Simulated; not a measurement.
**How fast states decay through Ag2S**

Aim: the decay constants that govern tunnelling through Ag2S.

Main program and level: unnamed code; PBE DFT, plane waves, PAW files, in the first sound run; inputs show where later runs differ.

## 1. Starting point

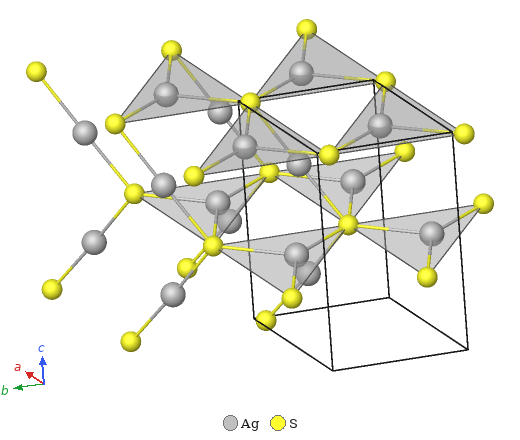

The starting structure, seen from a free direction (silver light grey, sulfur yellow). 2×2×1 cells are drawn. Some periodic images of atoms are drawn too.

Structure file:

```cif
data_structure
_symmetry_space_group_name_H-M 'P1'
_symmetry_Int_Tables_number 1
_cell_length_a 4.2415
_cell_length_b 4.2635
_cell_length_c 7.6796
_cell_angle_alpha 89.149
_cell_angle_beta 89.597
_cell_angle_gamma 68.381
_cell_volume 129.09
loop_
_atom_site_label
_atom_site_type_symbol
_atom_site_symmetry_multiplicity
_atom_site_Wyckoff_symbol
_atom_site_fract_x
_atom_site_fract_y
_atom_site_fract_z
_atom_site_occupancy
Ag1 Ag 1 a 0.76346 0.72059 0.73929 1
Ag2 Ag 1 a 0.36952 0.32135 0.97110 1
Ag3 Ag 1 a 0.15425 0.11919 0.50659 1
Ag4 Ag 1 a 0.75515 0.71447 0.23819 1
S1 S 1 a 0.54336 0.51098 0.49256 1
S2 S 1 a 0.97676 0.92592 0.98977 1
```

## 2. Band edges

The energy window and the wavevectors of the next steps follow from the band edges, so these are searched first, off the mesh as well.

The input, input.yaml:

```yaml
crystal:
  lattice:
    - [4.241457, 0.0, 0.0]
    - [1.570822, 3.963611, 0.0]
    - [0.054, 0.101361, 7.67879]
  atoms:
    - { symbol: Ag, position: [0.763461, 0.720585, 0.73929] }
    - { symbol: Ag, position: [0.369517, 0.321353, 0.971102] }
    - { symbol: Ag, position: [0.154253, 0.119195, 0.506593] }
    - { symbol: Ag, position: [0.755153, 0.714465, 0.238191] }
    - { symbol: S, position: [0.543361, 0.510981, 0.492555] }
    - { symbol: S, position: [0.976755, 0.92592, 0.989771] }
kpoints:
  mp_grid: { grid: [6, 6, 3] }
  band_path: { path: [VBM, CBM], npoints: 30 }
scf:
  occupations: { method: fixed }
hamiltonian:
  xc: pbe
output:
  eigenvalues: true
```

On the command line:

```sh
$ dft run input.yaml --threads 2 --pin off --max-ram 4096MiB --backend cpu --events-out ev --progress --plain --runs-dir out
```

Numbers of over 12 decimals in the logs are rounded to 6 here.

The program printed:

```text
Engine: dft, x86_64-unknown-linux-gnu
Pseudopotentials: kind: paw
Pseudopotential: Ag, paw, valence charge 19, recommended cutoff 420 eV (normal), Ag.paw
Pseudopotential: S, paw, valence charge 6, recommended cutoff 420 eV (normal), S.paw
Functional definition: PBE
  parameter kappa = 0.804
  parameter beta = 0.066725
  exchange = pbe_x(kappa = kappa, mu = beta*pi^2/3)
  correlation = pbe_c(beta = beta)
Crystal: 6 atoms, lattice volume = 129.092 Å³
Basis set: ecut = 420 eV, 2511 PW (Γ)
Bands: 53, of which v1, the nominal top of the filled ones, is band 44 counted from 1 (43 counted from 0)
Symmetry: 1 space group operations
Space group: P1 (ITA 1), of the structure as read, at distance tolerance 5.1e-5 Å
k-points: 56 of 108 (time reversal used)
Non-local potential: Ag, projectors of the file, l = 0: 3, l = 1: 2, l = 2: 2, l = 3: 1
Non-local potential: S, projectors of the file, l = 0: 2, l = 1: 2, l = 2: 2
PAW form: soft (Blöchl's): semilocal exchange-correlation on the pseudo side does not see the compensation charge
PAW one-centre angular grid: Ag, 590 points (default); XC on 64 Gauss nodes
PAW one-centre angular grid: S, 110 points (default); XC on 64 Gauss nodes
Initial density: superposition of atomic densities (neutral atoms: chi_scale 0, normalization atom), corrected by the library's trained network
Initial wavefunctions: pseudopotential atomic-orbital guess
Functional: x = pbe(κ = 0.804, μ = 0.219515), c = pbe(β = 0.066725)
SCF iter   1: F=—  HF=-32166.677831 eV  |F-HF|=—  |Δ(HF+E_count)|=         —  Δρ=2.01e-3  dr2=6.14e-3  ethr=1.77e-3  ⟨swp⟩=4.9  Hψ=9032  notcnv=0  defer=379
preconditioner: auto → Resta (q_TF=auto, 2.560 Å⁻¹)  ε∞=8.5  [insulator: Δε(μ)=1.317 eV  Ē_g=8.942 eV  n_scr=36 (ndim 8)  ℏωp=24.5 eV  f_vac=0.022  ε∞_Penn≈8.5]
SCF iter   2: F=—  HF=-32166.678741 eV  |F-HF|=—  |Δ(HF+E_count)|=   9.10e-4  Δρ=9.92e-4  dr2=1.34e-3  ethr=6.97e-6  ⟨swp⟩=2.0  Hψ=5094  notcnv=0  defer=392
SCF iter   3: F=—  HF=-32166.678773 eV  |F-HF|=—  |Δ(HF+E_count)|=   3.21e-5  Δρ=2.88e-4  dr2=1.43e-4  ethr=1.52e-6  ⟨swp⟩=2.0  Hψ=4491  notcnv=0  defer=392
SCF iter   4: F=—  HF=-32166.678782 eV  |F-HF|=—  |Δ(HF+E_count)|=   8.72e-6  Δρ=1.20e-4  dr2=2.61e-5  ethr=1.62e-7  ⟨swp⟩=2.2  Hψ=4161  notcnv=0  defer=172
SCF iter   5: F=—  HF=-32166.678799 eV  |F-HF|=—  |Δ(HF+E_count)|=   1.71e-5  Δρ=4.37e-5  dr2=3.10e-6  ethr=2.96e-8  ⟨swp⟩=2.1  Hψ=4864  notcnv=0  defer=153
SCF iter   6: F=—  HF=-32166.678799 eV  |F-HF|=—  |Δ(HF+E_count)|=   6.99e-7  Δρ=1.97e-5  dr2=5.63e-7  ethr=3.52e-9  ⟨swp⟩=2.0  Hψ=5063  notcnv=0  defer=153
SCF iter   7: F=—  HF=-32166.678800 eV  |F-HF|=—  |Δ(HF+E_count)|=   1.35e-7  Δρ=8.50e-6  dr2=1.03e-7  ethr=6.40e-10  ⟨swp⟩=2.0  Hψ=4279  notcnv=0  defer=153
SCF iter   8: F=-32166.678800 eV  HF=-32166.678800 eV  |F-HF|=2.63e-9  |Δ(HF+E_count)|=   2.27e-8  Δρ=1.80e-6  dr2=6.23e-9  ethr=1.14e-10  ⟨swp⟩=8.8  Hψ=9770  notcnv=0
SCF 1 converged in 8 iterations: F = -32166.678800 eV  dr2 = 6.23e-9
  greatest PAW one-centre occupation: 1.000 electrons in one spin orbital (limit 2), on the Ag atom at site 0 (counted from 0), in its partial waves of l = 0
NSCF: frozen V_eff on 112 k-points
NSCF: frozen V_eff on 112 k-points
[...]
SCF converged after 8 iterations
Free energy (F): -32166.678800 eV
Harris-Foulkes:  -32166.678800 eV  (|F-HF|=2.63e-9)
Internal energy: -32166.678800 eV  (E = F + TS)
E sigma→0 (E₀):  -32166.678800 eV
Fermi energy:    9.675303 eV
--- Per-component energies (eV) ---
  E_band       = -1389.759160
  E_kinetic    = 2321.096153
  E_local      = -12114.263766  (includes V_loc(G=0)·N_el)
  E_nonlocal   = 382.314552
  E_hartree    = 5396.322692
  E_xc         = -929.341680
  E_vxc        = -1108.447092  (∫ρ·V_xc dr)
  E_paw        = -16813.258602  (= ΣΔE_a)
  E_vpaw       = -1663.103741  (= ΣTr[D̂ρ^β])
  E_aug_tail   = 0.001261  (compensation charges beyond the density's cutoff)
  E_ewald      = -10409.549409
  E_smearing   = -0.000000  (= −TS)
  E_closure    = -0.000000  (closes the sum)
  Σ components = -32166.678800   (vs F -32166.678800, Δ=0.00e0)
--- Band table (eV; the first three rows and the last of 56) ---
  k-point 0: bands = [... 40 lower, 8.6382, 8.9131, 9.2781, 9.6326, 11.0073, 11.1470, 14.7273, 15.0038, ... 5 higher]
  k-point 1: bands = [... 40 lower, 8.9655, 9.3806, 9.4567, 9.4673, 11.3466, 11.3931, 14.0617, 14.4922, ... 5 higher]
  k-point 2: bands = [... 40 lower, 8.1549, 8.6511, 9.1381, 9.5322, 11.4995, 11.9803, 14.2700, 14.5851, ... 5 higher]
  k-point 55: bands = [... 40 lower, 8.0651, 8.1532, 8.7715, 8.8598, 11.6644, 12.1949, 13.0234, 13.8837, ... 5 higher]
```

The job ended after 2.3 min (2 threads of Intel Xeon Platinum 8488C (Sapphire Rapids), shared host; peak memory 0.64 GiB; 3 min of CPU time).

In the SCF lines HF is the Harris–Foulkes energy and dr2 the Hartree energy of the density residual, in eV; the loop may stop once dr2 is under the threshold and the program's other checks hold. Hψ counts applications of the Hamiltonian.

Numbers from this step:

```yaml
free_energy: -32166.6788 eV
fermi_energy: 9.675 eV
gap_on_the_k_mesh: 1.332 eV
gap_on_path: 1.276 eV, by band count; negative where bands overlap
direct_gap_on_path: 1.341 eV
edge_places_on_path: 0, 0.8512 1/A along the path
```

The electronic bands at the labelled points (eV, zero at the Fermi level (highest filled level under fixed occupations); v1 is the highest filled band, c1 the lowest empty one):

| point | v4 | v3 | v2 | v1 | c1 | c2 | c3 | c4 |
| --- | --- | --- | --- | --- | --- | --- | --- | --- |
| VBM | -1.63 | -1.02 | -0.49 | 0.00 | 2.21 | 2.88 | 3.16 | 4.47 |
| CBM | -1.07 | -0.85 | -0.38 | -0.06 | 1.28 | 1.71 | 4.96 | 5.39 |

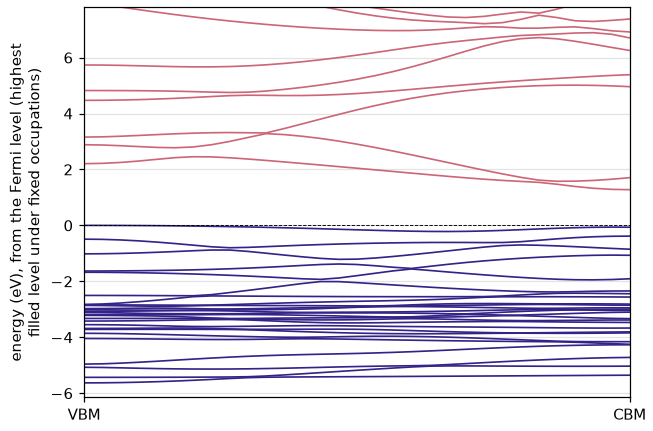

Electronic bands along the path; lines of filled and empty bands in two colours.

The searched edges give 1.28 eV, under the 1.33 eV of the mesh, which misses an edge.

## 3. Decaying states in the gap

This step: PBE DFT, plane waves, PAW files; complex bands by layer matching along the plane's normal.

The same crystal is laid in a cell whose first two vectors span the (001) plane (indices of the standard conventional cell, whose axes can be ordered otherwise than in the bulk input). At fixed energy and wavevector in the plane the solver finds all kz, real and complex. A few wavevectors are listed, (0, 0), (0.0547, 0.0547) and (0, -0.5) in units of the plane's reciprocal vectors; the slowest state needn't be among them.

The input, input.yaml:

```yaml
crystal:
  lattice:
    - [4.241457, 0.0, 0.0]
    - [1.570822, 3.963611, 0.0]
    - [-0.054, -0.101361, 7.67879]
  atoms:
    - { symbol: Ag, position: [0.236539, 0.279415, 0.73929] }
    - { symbol: Ag, position: [0.630483, 0.678647, 0.971102] }
    - { symbol: Ag, position: [0.845747, 0.880805, 0.506593] }
    - { symbol: Ag, position: [0.244847, 0.285535, 0.238191] }
    - { symbol: S, position: [0.456639, 0.489019, 0.492555] }
    - { symbol: S, position: [0.023245, 0.07408, 0.989771] }
kpoints:
  mp_grid: { grid: [6, 6, 3] }
scf:
  occupations: { method: fixed }
hamiltonian:
  xc: pbe
output:
  eigenvalues: true
  transmission:
    leads: [[0, 0]]
    kpoints: [[0.0, 0.0], [0.0547, 0.0547], [0.0, -0.5]]
    e_range: [-1.0, 2.28]
    de: 0.07
```

The program printed:

```text
[...]
Crystal: 6 atoms, lattice volume = 129.092 Å³
Basis set: ecut = 420 eV, 2511 PW (Γ)
Bands: 53, of which v1, the nominal top of the filled ones, is band 44 counted from 1 (43 counted from 0)
Symmetry: 1 space group operations
[...]
k-points: 56 of 108 (time reversal used)
[...]
SCF iter   1: F=—  HF=-32166.677656 eV  |F-HF|=—  |Δ(HF+E_count)|=         —  Δρ=2.01e-3  dr2=6.13e-3  ethr=1.77e-3  ⟨swp⟩=4.8  Hψ=8963  notcnv=0  defer=379
[...]
SCF iter   8: F=-32166.678800 eV  HF=-32166.678800 eV  |F-HF|=2.83e-9  |Δ(HF+E_count)|=   1.85e-8  Δρ=1.80e-6  dr2=6.10e-9  ethr=1.14e-10  ⟨swp⟩=2.6  Hψ=6262  notcnv=0
SCF 1 converged in 8 iterations: F = -32166.678800 eV  dr2 = 6.10e-9
[...]
transmission: 10 of 30 steps passed
transmission: 20 of 30 steps passed
transmission: 30 of 30 steps passed
SCF converged after 8 iterations
Free energy (F): -32166.678800 eV
[...]
Internal energy: -32166.678800 eV  (E = F + TS)
E sigma→0 (E₀):  -32166.678800 eV
Fermi energy:    9.675302 eV
[...]
--- Band table (eV; the first three rows and the last of 56) ---
  k-point 0: bands = [... 40 lower, 8.6382, 8.9131, 9.2781, 9.6326, 11.0073, 11.1470, 14.7273, 15.0038, ... 5 higher]
  k-point 1: bands = [... 40 lower, 8.9655, 9.3806, 9.4567, 9.4673, 11.3466, 11.3931, 14.0617, 14.4922, ... 5 higher]
  k-point 2: bands = [... 40 lower, 8.1549, 8.6511, 9.1381, 9.5322, 11.4995, 11.9803, 14.2700, 14.5851, ... 5 higher]
  k-point 55: bands = [... 40 lower, 8.0651, 8.1532, 8.7715, 8.8598, 11.6644, 12.1949, 13.0234, 13.8837, ... 5 higher]
--- Transmission ---
  basis      : 145 plane waves across, 10 finite elements along
  points     : 3, as listed
  energies   : 47 from -1.000000 to 2.220000 eV about the Fermi level, 0.070000 eV apart; the leads are filled to 0.665999 eV, and channels, transmission and decay are at 0.680000 eV
  crystal 0  : S2Ag4, at the sites [0, 0], period 7.6788 Å: whole cells are its period
    offset         : up to 0.0000 Å between an atom of the period and one for which it stands
    channels       : 0.000000e0 a spin
    conductance    : none, the energies end too early or step too widely for 300 K: set another output.transmission.e_range or a lower de, or, where they end at an eighth of basis.ecutwfc, a higher one
    slowest decay  : 0.2113 /Å at (0.0000, -0.5000)
```

Elapsed: 41 s, on 2 threads; peak memory 0.59 GiB.

Numbers from this step:

| Item | Value |
| --- | --- |
| level to which the leads are filled | 0.6660 eV from the Fermi level |
| decay constant at the filling level, zone centre | 0.2737 Å⁻¹ |
| decay constant at the filling level, slowest listed point | 0.2113 Å⁻¹ |

K parallel (0, 0); values up to 1.5 1/Å, a degenerate pair printed once or twice; energies at which all values exceed this have no row. The Im kz of the slowest decaying states by energy, zero at the highest filled level on the SCF mesh:

| energy (eV) | decay 1 (Å⁻¹) | decay 2 (Å⁻¹) | decay 3 (Å⁻¹) | decay 4 (Å⁻¹) |
| --- | --- | --- | --- | --- |
| -1.000 | 0.112 | 0.344 | 0.451 | 0.951 |
| -0.510 | 0.0289 | 0.190 | 0.399 | 0.995 |
| -0.020 | 0.0953 | 0.162 | 0.360 | 1.02 |
| 0.470 | 0.277 | 0.306 | 0.437 | 1.03 |
| 1.030 | 0.197 | 0.300 | 0.619 | 1.04 |
| 1.520 | 0.381 | 0.745 | 0.986 | 1.05 |
| 2.010 | 0.120 | 0.518 | 0.866 | 0.906 |

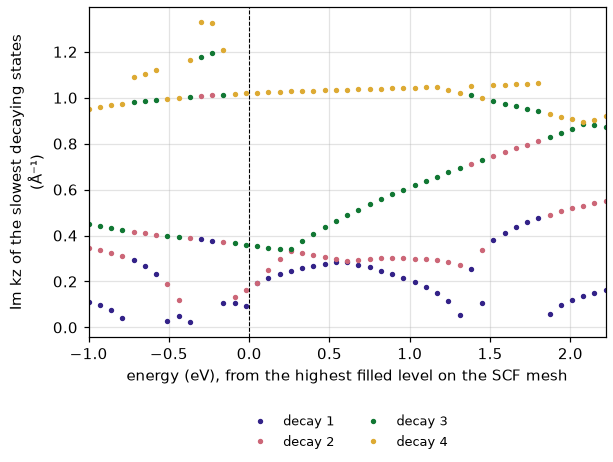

Im kz of the slowest decaying states against energy.

K parallel (0.0547, 0.0547); values up to 1.5 1/Å, a degenerate pair printed once or twice; energies at which all values exceed this have no row. Table of Im kz of the slowest decaying states by energy, zero at the highest filled level on the SCF mesh:

| energy (eV) | decay 1 (Å⁻¹) | decay 2 (Å⁻¹) | decay 3 (Å⁻¹) | decay 4 (Å⁻¹) |
| --- | --- | --- | --- | --- |
| -1.0000 | 0.094 | 0.351 | 0.438 | 0.928 |
| -0.7200 | 0.299 | 0.404 | 0.957 | 0.979 |
| -0.5100 | 0.0418 | 0.200 | 0.387 | 0.973 |
| -0.2300 | 0.0801 | 0.368 | 0.991 | 1.01 |
| -0.0200 | 0.133 | 0.193 | 0.204 | 0.350 |
| 0.2600 | 0.271 | 0.272 | 0.322 | 0.350 |
| 0.4700 | 0.295 | 0.300 | 0.303 | 0.444 |
| 0.7500 | 0.248 | 0.323 | 0.326 | 0.542 |
| 1.0300 | 0.178 | 0.332 | 0.332 | 0.624 |
| 1.2400 | 0.0709 | 0.327 | 0.330 | 0.681 |
| 1.5200 | 0.293 | 0.311 | 0.755 | 0.976 |
| 1.7300 | 0.424 | 0.818 | 0.928 | 1.06 |
| 2.0100 | 0.0602 | 0.0693 | 0.499 | 0.880 |

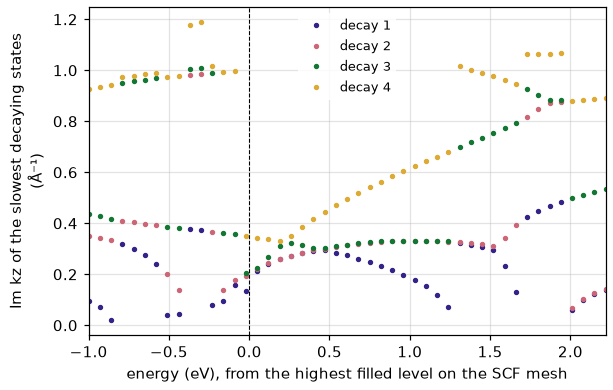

Im kz of the slowest decaying states against energy.

K parallel (0.0547, 0.0547). Table of Re kz of states that move upwards by energy, zero at the highest filled level on the SCF mesh:

| energy (eV) | channel 1 (Å⁻¹) | channel 2 (Å⁻¹) | channel 3 (Å⁻¹) |
| --- | --- | --- | --- |
| -1.00 | 0.110 | - | - |
| -0.79 | 0.0633 | 0.245 | - |
| -0.65 | 0.130 | 0.324 | - |
| -0.44 | 0.227 | - | - |
| -0.23 | -0.258 | 0.342 | - |
| -0.02 | - | - | - |
| 0.12 | - | - | - |
| 0.33 | - | - | - |
| 0.54 | - | - | - |
| 0.68 | - | - | - |
| 0.89 | - | - | - |
| 1.10 | - | - | - |
| 1.24 | - | - | - |
| 1.45 | 0.168 | - | - |
| 1.66 | 0.261 | - | - |
| 1.87 | 0.235 | 0.358 | - |
| 2.01 | - | - | - |
| 2.22 | - | - | - |

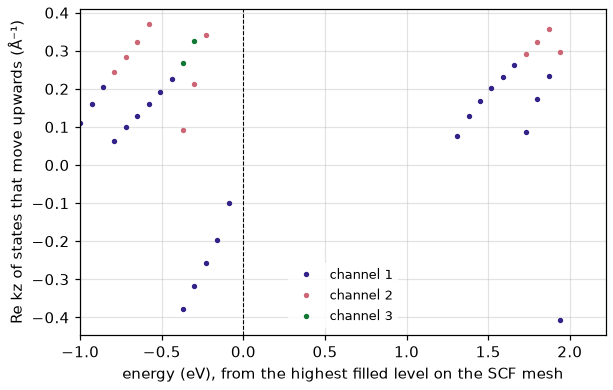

Re kz of states that move upwards against energy.

K parallel (0, -0.5); values up to 1.5 1/Å, a degenerate pair printed once or twice; energies at which all values exceed this have no row. Table of Im kz of the slowest decaying states by energy, zero at the highest filled level on the SCF mesh:

| energy (eV) | decay 1 (Å⁻¹) | decay 2 (Å⁻¹) | decay 3 (Å⁻¹) | decay 4 (Å⁻¹) |
| --- | --- | --- | --- | --- |
| -1.0000 | 0.187 | 0.224 | 0.761 | 0.950 |
| -0.7200 | 0.231 | 0.299 | 0.818 | 1.01 |
| -0.5100 | 0.116 | 0.245 | 0.317 | 0.861 |
| -0.2300 | 0.0236 | 0.246 | 0.419 | 0.919 |
| -0.0200 | 0.231 | 0.447 | 0.961 | 1.10 |
| 0.2600 | 0.229 | 0.355 | 0.468 | 1.02 |
| 0.4700 | 0.223 | 0.432 | 0.494 | 1.05 |
| 0.7500 | 0.206 | 0.452 | 0.565 | 1.07 |
| 1.0300 | 0.177 | 0.448 | 0.633 | 1.05 |
| 1.2400 | 0.144 | 0.439 | 0.676 | 1.04 |
| 1.5200 | 0.0563 | 0.422 | 0.725 | 1.02 |
| 1.7300 | 0.0443 | 0.405 | 0.757 | 1.01 |
| 2.0100 | 0.377 | 0.793 | 1.000 | 1.08 |

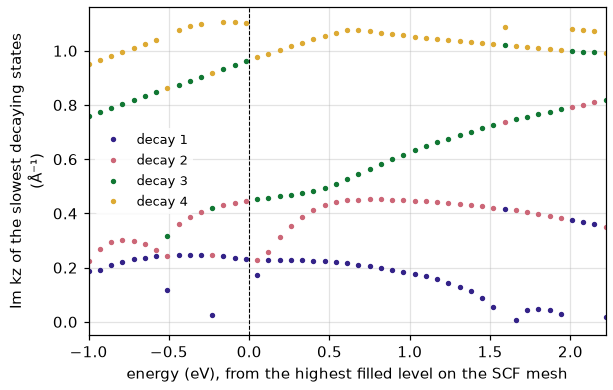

Im kz of the slowest decaying states, plotted against energy.

At the listed wavevectors the last open channel is at -0.02 eV and the next at +1.31 eV on the grid. At +0.68 eV, the grid energy nearest the filling level (the middle of the gap on the SCF mesh), the slowest state at the listed wavevectors decays with κ = 0.211 Å⁻¹, its amplitude falling by e over 4.7 Å. Through 1 nm of this crystal that state's transmission falls by exp(−2 × 0.211 Å⁻¹ × 10 Å) = 0.015.

## 4. Decay over the two-dimensional zone

The listed points could miss the slowest state, so one energy near mid-gap is solved on a mesh of 12×12.

input.yaml: that of step 3 with these lines changed.

```diff
@@ -20,6 +20,2 @@
   eigenvalues: true
-  transmission:
-    leads: [[0, 0]]
-    kpoints: [[0.0, 0.0], [0.0547, 0.0547], [0.0, -0.5]]
-    e_range: [-1.0, 2.28]
-    de: 0.07
+  transmission: { leads: [[0, 0]], kmesh: [12, 12], e_range: [0.64, 0.65], de: 0.05 }
```

The program printed:

```text
[...]
Crystal: 6 atoms, lattice volume = 129.092 Å³
Basis set: ecut = 420 eV, 2511 PW (Γ)
Bands: 53, of which v1, the nominal top of the filled ones, is band 44 counted from 1 (43 counted from 0)
Symmetry: 1 space group operations
[...]
k-points: 56 of 108 (time reversal used)
[...]
SCF iter   1: F=—  HF=-32166.677656 eV  |F-HF|=—  |Δ(HF+E_count)|=         —  Δρ=2.01e-3  dr2=6.13e-3  ethr=1.77e-3  ⟨swp⟩=4.8  Hψ=8963  notcnv=0  defer=379
[...]
SCF iter   8: F=-32166.678800 eV  HF=-32166.678800 eV  |F-HF|=2.83e-9  |Δ(HF+E_count)|=   1.85e-8  Δρ=1.80e-6  dr2=6.10e-9  ethr=1.14e-10  ⟨swp⟩=2.6  Hψ=6262  notcnv=0
SCF 1 converged in 8 iterations: F = -32166.678800 eV  dr2 = 6.10e-9
[...]
transmission: 80 of 740 steps passed
transmission: 160 of 740 steps passed
[...]
transmission: 740 of 740 steps passed
SCF converged after 8 iterations
Free energy (F): -32166.678800 eV
[...]
Internal energy: -32166.678800 eV  (E = F + TS)
E sigma→0 (E₀):  -32166.678800 eV
Fermi energy:    9.675302 eV
[...]
--- Band table (eV; the first three rows and the last of 56) ---
  k-point 0: bands = [... 40 lower, 8.6382, 8.9131, 9.2781, 9.6326, 11.0073, 11.1470, 14.7273, 15.0038, ... 5 higher]
  k-point 1: bands = [... 40 lower, 8.9655, 9.3806, 9.4567, 9.4673, 11.3466, 11.3931, 14.0617, 14.4922, ... 5 higher]
  k-point 2: bands = [... 40 lower, 8.1549, 8.6511, 9.1381, 9.5322, 11.4995, 11.9803, 14.2700, 14.5851, ... 5 higher]
  k-point 55: bands = [... 40 lower, 8.0651, 8.1532, 8.7715, 8.8598, 11.6644, 12.1949, 13.0234, 13.8837, ... 5 higher]
--- Transmission ---
  basis      : 145 plane waves across, 10 finite elements along
  points     : 74, standing for a mesh of 12 x 12
  energies   : 1 from 0.640000 to 0.640000 eV about the Fermi level; the leads are filled to 0.665999 eV, and channels, transmission and decay are at 0.640000 eV
  crystal 0  : S2Ag4, at the sites [0, 0], period 7.6788 Å: whole cells are its period
[...]
channels       : 0.000000e0 a spin
    conductance    : none, crystal 0 has no channel at the energies, or these end too early or step too widely for 300 K: set another output.transmission.e_range or a lower de, or, where they end at an eighth of basis.ecutwfc, a higher one
    slowest decay  : 0.2139 /Å at (0.5000, 0.0000)
```

Wall time 70 s (2 threads); peak memory 0.63 GiB.

Numbers from this step:

- least decay constant on the mesh: 0.2139 Å⁻¹

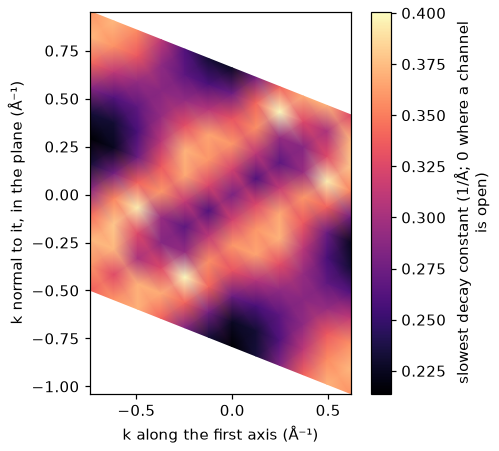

Slowest decay constant (1/Å; 0 where a channel is open) over k1 and k2. At 0.6400 eV from the Fermi level.

The least value on the mesh is 0.214 Å⁻¹ at +0.64 eV. At that energy the listed points give about 0.214 Å⁻¹ by interpolation, so the mesh holds no clearly slower state.

[end of part 1 of 2]

[Logs are printed without paths, hosts, clocks, repeated set-up lines and the standing remarks that a program may print on its own settings, such as how far it seeks lower states.]

[Hosts, paths, dates, database ids (printed as entryN), source tags and the programs' standing remarks are cut or masked in the printed files.]
